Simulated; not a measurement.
**Nudged elastic band of SiH3Cl3O**

System: SiH3Cl3O.
Method: RKS PBE0-D4/def2-SVP.

Figures and captions count atoms from 1; the log counts them from 0 in places.

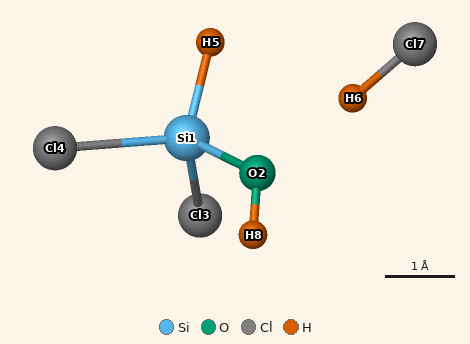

**Figure 1.** The starting structure (ball-and-stick view, seen at a tilt; atoms are numbered from 1 in the order of the input). Bond lengths as drawn: Cl–H 1.29 Å, Cl–Si 2.03 Å, H–O 0.96 Å, H–Si 1.47 Å and O–Si 1.63 Å.

The input
```yaml
crystal:
  periodic: [false, false, false]
  atoms:
    - {symbol: Si, position_ang: [-0.217878, 1.038825, -0.087118]}
    - {symbol: O, position_ang: [-0.403079, -0.539407, 0.295972]}
    - {symbol: Cl, position_ang: [-1.676328, 1.634364, -1.374641]}
    - {symbol: Cl, position_ang: [-0.336067, 2.194947, 1.582851]}
    - {symbol: H, position_ang: [1.103397, 1.163991, -0.709864]}
    - {symbol: H, position_ang: [0.910476, -1.903281, -0.072463]}
    - {symbol: Cl, position_ang: [1.835012, -2.760718, -0.353177]}
    - {symbol: H, position_ang: [-1.215534, -0.828723, 0.718441]}
basis:
  gaussian: {orbitals: def2-SVP}
hamiltonian: {xc: pbe0, dispersion: d4}
neb:
  images: 5
  climbing: true
  max_iterations: 40
  initial_path: idpp
  final_atoms:
    - {symbol: Si, position_ang: [0.682545, 0.990296, -0.695830]}
    - {symbol: O, position_ang: [-1.399657, -1.621594, 0.929678]}
    - {symbol: Cl, position_ang: [-0.994561, 0.837576, -1.809681]}
    - {symbol: Cl, position_ang: [0.216363, 1.534703, 1.210455]}
    - {symbol: H, position_ang: [1.575652, 2.006505, -1.268491]}
    - {symbol: H, position_ang: [-0.549127, -2.007869, 0.707306]}
    - {symbol: Cl, position_ang: [1.668067, -0.791930, -0.657152]}
    - {symbol: H, position_ang: [-1.199281, -0.947686, 1.583714]}
```

Launch command:
```bash
dft run in.yaml --threads 8 --pin off --events-out ev --progress --plain --max-ram 19148MiB
```

Output
```
Functional definition: PBE0
  name "PBE0"
  cite "Adamo & Barone, J. Chem. Phys. 110, 6158 (1999) doi:10.1063/1.478522"
  cite "Perdew, Burke & Ernzerhof, Phys. Rev. Lett. 77, 3865 (1996) doi:10.1103/PhysRevLett.77.3865"
  parent pbe
  parameter a = 0.25
  parameter kappa = 0.804
  parameter beta = 0.06672455060314922
  exchange = (1 - a)*pbe_x(kappa = kappa, mu = beta*pi^2/3) + a*exact_x
  correlation = pbe_c(beta = beta)
989 factors; integrals over basis functions are off by at most 4.8e-4 eV
mean field evaluation 1: about -47508.6696 eV, gradient 4.4e1 eV
mean field evaluation 2: about -47503.9681 eV, gradient 6.7e1 eV
mean field evaluation 4: about -47511.9641 eV, gradient 1.5e0 eV
mean field evaluation 8: about -47511.9686 eV, gradient 8.1e-2 eV
mean field -47511.96860686 eV, -1746.0326415330 hartree, gradient 9.0e-5 eV, S^2 0.000000; 0 other end points of the search recorded, 0 dependent functions left out
the calculation of the forces begins
reference -47511.96863025 eV, -1746.0326423928 hartree; 38, 38 occupied and 63, 63 virtual orbitals, 989 factors
995 factors; integrals over basis functions are off by at most 1.0e-3 eV
mean field evaluation 16: about -47504.9334 eV, gradient 6.2e1 eV
mean field -47511.76460745 eV, -1746.0251446931 hartree, gradient 1.9e-5 eV, S^2 0.000000; 0 other end points of the search recorded, 0 dependent functions left out
[... from here on the field's lines of each further geometry are left out, up to the last ...]
WARN: NEB end point (image 0): max|allowed force component| = 6.016e-1 eV/Å (the criterion of neb.relax_end_points is 1.000e-2). That is over neb.f_tol: it is no minimum, so the barrier can be far off. Relax it first
WARN: NEB end point (image 6): max|allowed force component| = 3.114e-1 eV/Å (the criterion of neb.relax_end_points is 1.000e-2). That is over neb.f_tol: it is no minimum, so the barrier can be far off. Relax it first
NEB iter   1: max|band force component| = 4.486e0 eV/Å  barrier→ = 4.5549 eV  barrier← = 4.3826 eV  Δτ_max = 0.2000 Å  (176 SCF iters)
NEB iter   2: max|band force component| = 3.243e0 eV/Å  barrier→ = 3.3702 eV  barrier← = 3.1979 eV  Δτ_max = 0.2000 Å  (142 SCF iters)
NEB iter   3: max|band force component| = 6.847e0 eV/Å  barrier→ = 2.2081 eV  barrier← = 2.0357 eV  Δτ_max = 0.1001 Å  (140 SCF iters)
NEB iter   4: max|band force component| = 2.653e0 eV/Å  barrier→ = 1.7481 eV  barrier← = 1.5757 eV  Δτ_max = 0.1970 Å  (136 SCF iters)
NEB iter   5: max|band force component| = 1.240e0 eV/Å  barrier→ = 1.0886 eV  barrier← = 0.9162 eV  Δτ_max = 0.1793 Å  (130 SCF iters)
NEB iter   6: max|band force component| = 1.858e0 eV/Å  barrier→ = 1.1979 eV  barrier← = 1.0255 eV  Δτ_max = 0.0899 Å  (126 SCF iters)
NEB iter   7: max|band force component| = 3.002e-1 eV/Å  barrier→ = 1.0418 eV  barrier← = 0.8695 eV  CI = image 3  Δτ_max = 0.0839 Å  (123 SCF iters)
NEB iter   8: max|band force component| = 2.793e-1 eV/Å  barrier→ = 1.0483 eV  barrier← = 0.8760 eV  CI = image 3  Δτ_max = 0.0502 Å  (120 SCF iters)
NEB iter   9: max|band force component| = 1.685e-1 eV/Å  barrier→ = 1.0441 eV  barrier← = 0.8717 eV  CI = image 3  Δτ_max = 0.0383 Å  (117 SCF iters)
NEB iter  10: max|band force component| = 1.054e-1 eV/Å  barrier→ = 1.0378 eV  barrier← = 0.8654 eV  CI = image 3  Δτ_max = 0.0900 Å  (115 SCF iters)
NEB iter  11: max|band force component| = 1.294e-1 eV/Å  barrier→ = 1.0227 eV  barrier← = 0.8504 eV  CI = image 3  Δτ_max = 0.0449 Å  (116 SCF iters)
NEB iter  12: max|band force component| = 1.178e-1 eV/Å  barrier→ = 1.0142 eV  barrier← = 0.8419 eV  CI = image 3  Δτ_max = 0.0449 Å  (115 SCF iters)
NEB iter  13: max|band force component| = 1.326e-1 eV/Å  barrier→ = 1.0051 eV  barrier← = 0.8328 eV  CI = image 3  Δτ_max = 0.0449 Å  (114 SCF iters)
NEB iter  14: max|band force component| = 1.481e-1 eV/Å  barrier→ = 0.9956 eV  barrier← = 0.8232 eV  CI = image 3  Δτ_max = 0.0897 Å  (118 SCF iters)
NEB iter  15: max|band force component| = 1.740e-1 eV/Å  barrier→ = 0.9753 eV  barrier← = 0.8030 eV  CI = image 3  Δτ_max = 0.0897 Å  (117 SCF iters)
NEB iter  16: max|band force component| = 1.971e-1 eV/Å  barrier→ = 0.9540 eV  barrier← = 0.7816 eV  CI = image 3  Δτ_max = 0.1783 Å  (114 SCF iters)
NEB iter  17: max|band force component| = 2.790e-1 eV/Å  barrier→ = 0.9122 eV  barrier← = 0.7399 eV  CI = image 3  Δτ_max = 0.1609 Å  (120 SCF iters)
NEB iter  18: max|band force component| = 3.185e-1 eV/Å  barrier→ = 0.8751 eV  barrier← = 0.7028 eV  CI = image 3  Δτ_max = 0.1015 Å  (121 SCF iters)
NEB iter  19: max|band force component| = 2.714e-1 eV/Å  barrier→ = 0.8550 eV  barrier← = 0.6827 eV  CI = image 3  Δτ_max = 0.0727 Å  (118 SCF iters)
NEB iter  20: max|band force component| = 2.428e-1 eV/Å  barrier→ = 0.8522 eV  barrier← = 0.6799 eV  CI = image 3  Δτ_max = 0.0866 Å  (115 SCF iters)
NEB iter  21: max|band force component| = 2.010e-1 eV/Å  barrier→ = 0.8562 eV  barrier← = 0.6839 eV  CI = image 3  Δτ_max = 0.0472 Å  (117 SCF iters)
NEB iter  22: max|band force component| = 1.279e-1 eV/Å  barrier→ = 0.8476 eV  barrier← = 0.6752 eV  CI = image 3  Δτ_max = 0.0535 Å  (114 SCF iters)
NEB iter  23: max|band force component| = 1.040e-1 eV/Å  barrier→ = 0.8455 eV  barrier← = 0.6731 eV  CI = image 3  Δτ_max = 0.0371 Å  (116 SCF iters)
NEB iter  24: max|band force component| = 5.130e-2 eV/Å  barrier→ = 0.8442 eV  barrier← = 0.6719 eV  CI = image 3  Δτ_max = 0.0221 Å  (115 SCF iters)
the calculation of the forces begins
reference -47511.14869724 eV, -1746.0025104104 hartree; 38, 38 occupied and 63, 63 virtual orbitals, 991 factors
these checks for a lower state are left out or cut short: stability, starts, cluster_reference, orbital_swaps, neighbouring_geometries, increment
994 factors; integrals over basis functions are off by at most 1.0e-3 eV
mean field -47510.93951214 eV, -1745.9948229997 hartree, gradient 2.3e-6 eV, S^2 0.000000; 0 other end points of the search recorded, 0 dependent functions left out
the calculation of the forces begins
reference -47510.93953404 eV, -1745.9948238046 hartree; 38, 38 occupied and 63, 63 virtual orbitals, 994 factors
NEB iter  25: max|band force component| = 3.080e-2 eV/Å  barrier→ = 0.8435 eV  barrier← = 0.6712 eV  CI = image 3  CI's point: of a kind that is not told: the force calls were inconclusive, a negative curvature could not be distinguished from the path's own, the only one lies far off the path, or fixed occupations may fill a level only in part  Δτ_max = 0.0000 Å  (1153 SCF iters)
```

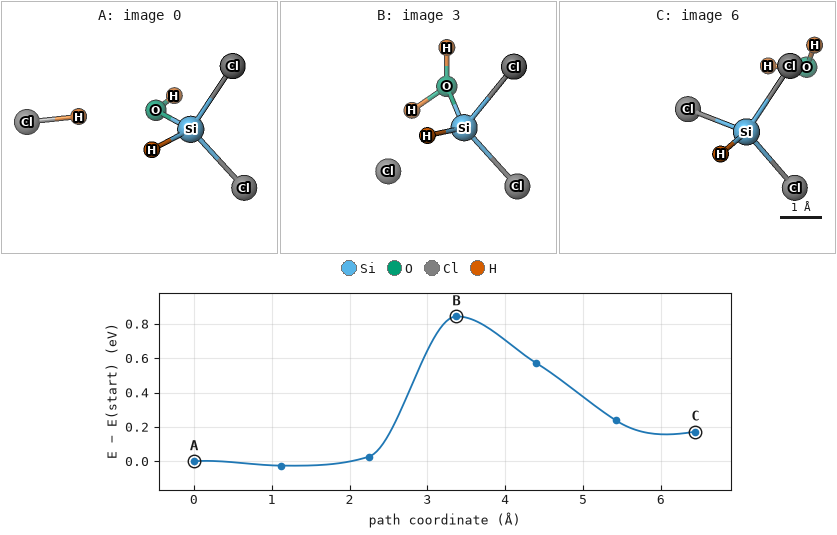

**Figure 2.** Images of the last band (counted from 0; ball-and-stick, seen at a tilt) above the energy along the path; the line is a cubic interpolation that uses the forces. The highest image is number 3, 0.844 eV above the start and 0.671 eV above the end (the climbing image); the end lies 0.172 eV above the start. The path is 6.44 Å long. The band converged in 25 iterations. The end points carry forces over 0.1 eV/Å, so they aren't fully relaxed minima and the barriers are approximate.

```
WARN: NEB end point (image 0): the path dips 0.025329 eV below it before the top, so the barrier from the dip is that much higher. The path crosses a lower well, or the end point is a saddle point, which neb.relax_end_points tests for
Total energy: -47511.31180722 eV, -1746.0085045913 hartree
Atom 0 at     0.251940     0.584024    -0.240593 Å, force    -0.004361    -0.007479    -0.014803 eV/Å
Atom 1 at    -0.711151    -0.675783     0.608755 Å, force     0.032067     0.028838     0.028556 eV/Å
Atom 2 at    -0.631256     1.130695    -1.991086 Å, force    -0.002302     0.002823    -0.003612 eV/Å
Atom 3 at    -0.400397     2.061460     1.113676 Å, force     0.001668     0.002784     0.001919 eV/Å
Atom 4 at     1.705140     0.706604    -0.069435 Å, force    -0.000252     0.000898     0.001853 eV/Å
Atom 5 at    -0.208480    -1.536120     0.149701 Å, force    -0.013783    -0.014400     0.002940 eV/Å
Atom 6 at     0.872615    -1.697603    -1.130734 Å, force     0.012000     0.000297    -0.012836 eV/Å
Atom 7 at    -0.878413    -0.573280     1.559717 Å, force    -0.025037    -0.013761    -0.004017 eV/Å
Dipole moment:    -0.195818    -0.124799     0.651161 e Å
```

The last band as extended XYZ (Å, eV, eV/Å)
```
8
Properties=species:S:1:pos:R:3:forces:R:3 image=0 energy=-47512.15531
Si   -0.2179    1.0388   -0.0871    0.2913   0.4096  -0.2112
O    -0.4031   -0.5394    0.2960    0.0481  -0.6016   0.0915
Cl   -1.6763    1.6344   -1.3746   -0.2450   0.0785  -0.1945
Cl   -0.3361    2.1949    1.5829   -0.0323   0.1671   0.2740
H     1.1034    1.1640   -0.7099    0.1239   0.0021  -0.0559
H     0.9105   -1.9033   -0.0725   -0.1405   0.1277   0.0438
Cl    1.8350   -2.7607   -0.3532    0.1084  -0.0857  -0.0360
H    -1.2155   -0.8287    0.7184   -0.1539  -0.0976   0.0883
8
Properties=species:S:1:pos:R:3:forces:R:3 image=1 energy=-47512.18063
Si   -0.0490    0.9551   -0.0146    0.0040  -0.0009  -0.0012
O    -0.4476   -0.5141    0.6415   -0.0019   0.0008   0.0019
Cl   -1.2219    1.3325   -1.6503    0.0008  -0.0014  -0.0007
Cl   -0.3777    2.4382    1.3614   -0.0011  -0.0017  -0.0009
H     1.3736    0.8806   -0.3814    0.0001   0.0011   0.0005
H     0.6137   -1.8987   -0.0708    0.0005  -0.0011  -0.0020
Cl    1.4617   -2.5318   -0.8246   -0.0025   0.0036   0.0005
H    -1.3528   -0.6617    0.9387    0.0001  -0.0004   0.0019
8
Properties=species:S:1:pos:R:3:forces:R:3 image=2 energy=-47512.12843
Si    0.0740    0.8405   -0.0107   -0.0344   0.0567   0.0436
O    -0.5016   -0.5368    0.7234    0.0331   0.0218   0.0178
Cl   -0.7625    1.0699   -1.8594   -0.0149   0.0022   0.0296
Cl   -0.5177    2.4066    1.1818    0.0058   0.0610   0.0172
H     1.5418    0.8011   -0.1107   -0.0233  -0.0048  -0.0038
H     0.2404   -1.9018   -0.2068    0.0482  -0.0569  -0.0499
Cl    1.0599   -2.2439   -1.1602    0.0355  -0.1124  -0.0313
H    -1.1343   -0.4356    1.4425   -0.0501   0.0322  -0.0232
8
Properties=species:S:1:pos:R:3:forces:R:3 image=3 energy=-47511.31179
Si    0.2519    0.5840   -0.2406   -0.0044  -0.0075  -0.0148
O    -0.7112   -0.6758    0.6088    0.0321   0.0288   0.0286
Cl   -0.6313    1.1307   -1.9911   -0.0023   0.0028  -0.0036
Cl   -0.4004    2.0615    1.1137    0.0017   0.0028   0.0019
H     1.7051    0.7066   -0.0694   -0.0003   0.0009   0.0019
H    -0.2085   -1.5361    0.1497   -0.0138  -0.0144   0.0029
Cl    0.8726   -1.6976   -1.1307    0.0120   0.0003  -0.0128
H    -0.8784   -0.5733    1.5597   -0.0250  -0.0138  -0.0040
8
Properties=species:S:1:pos:R:3:forces:R:3 image=4 energy=-47511.58255
Si    0.4687    0.4622   -0.3342    0.0436  -0.0386  -0.0279
O    -0.9778   -0.6880    0.4679   -0.0433  -0.0215  -0.0210
Cl   -0.5985    1.1016   -1.9632   -0.0262  -0.0132   0.0120
Cl   -0.1202    1.7334    1.2907    0.0788  -0.0999   0.0591
H     1.8491    0.9887   -0.3559    0.0344   0.1078  -0.1016
H    -0.6566   -1.6047    0.3675   -0.1185  -0.0213   0.0547
Cl    1.1637   -1.5305   -0.8738    0.0929   0.0566   0.0668
H    -1.1283   -0.4627    1.4011   -0.0617   0.0301  -0.0423
8
Properties=species:S:1:pos:R:3:forces:R:3 image=5 energy=-47511.91663
Si    0.7469    0.5764   -0.4299    0.0796   0.0418  -0.0374
O    -1.4023   -0.7627    0.4145   -0.1225  -0.0408  -0.0120
Cl   -0.5356    1.0519   -1.9429   -0.0090  -0.0131   0.0168
Cl    0.2271    1.4556    1.3722    0.0981  -0.0953   0.0347
H     2.0403    1.2258   -0.7110    0.0449   0.1023  -0.1240
H    -0.9921   -1.6366    0.4122   -0.0827  -0.0220   0.0151
Cl    1.2936   -1.4265   -0.4536    0.0555   0.0554   0.1190
H    -1.3780   -0.4840    1.3385   -0.0639  -0.0283  -0.0121
8
Properties=species:S:1:pos:R:3:forces:R:3 image=6 energy=-47511.98295
Si    1.0917    0.6054   -0.6102    0.0995   0.0409  -0.0329
O    -2.0188   -0.9030    0.7496   -0.2213   0.0725  -0.2180
Cl   -0.3580    0.9999   -1.9590   -0.2479   0.0650  -0.2264
Cl    0.6253    1.4353    1.1901   -0.0939   0.1037   0.2848
H     2.3702    1.1661   -1.0677    0.1241   0.0540  -0.0430
H    -1.3581   -1.5949    0.6672    0.1700  -0.0232   0.0849
Cl    1.3113   -1.4065   -0.3791    0.0054  -0.3114   0.0544
H    -1.6636   -0.3022    1.4091    0.1641  -0.0016   0.0962
```

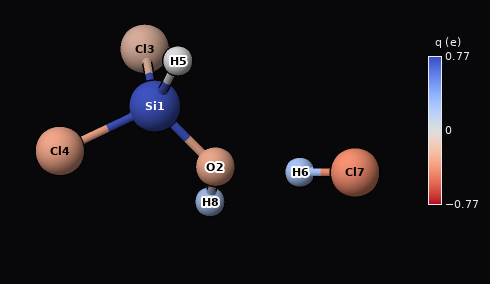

**Figure 3.** Mulliken charges, as the colour of each atom (ball-and-stick view, seen at a tilt; atoms are numbered from 1 in the order of the input; Mulliken charges depend strongly on the basis). By element: Si +0.73, O −0.29, Cl −0.43 to −0.19 and H 0.00 to +0.26 e.

Key numbers

```csv
quantity,value
outcome,converged
"barrier, forward",0.844 eV
"barrier, backward",0.671 eV
dipole moment (one image of the band),3.32 D
hardware,"8 threads of Arm Neoverse V2, 23 GiB of memory available, shared host"
wall time,1.8 min (CPU time 12 min)
peak memory,0.49 GiB
```
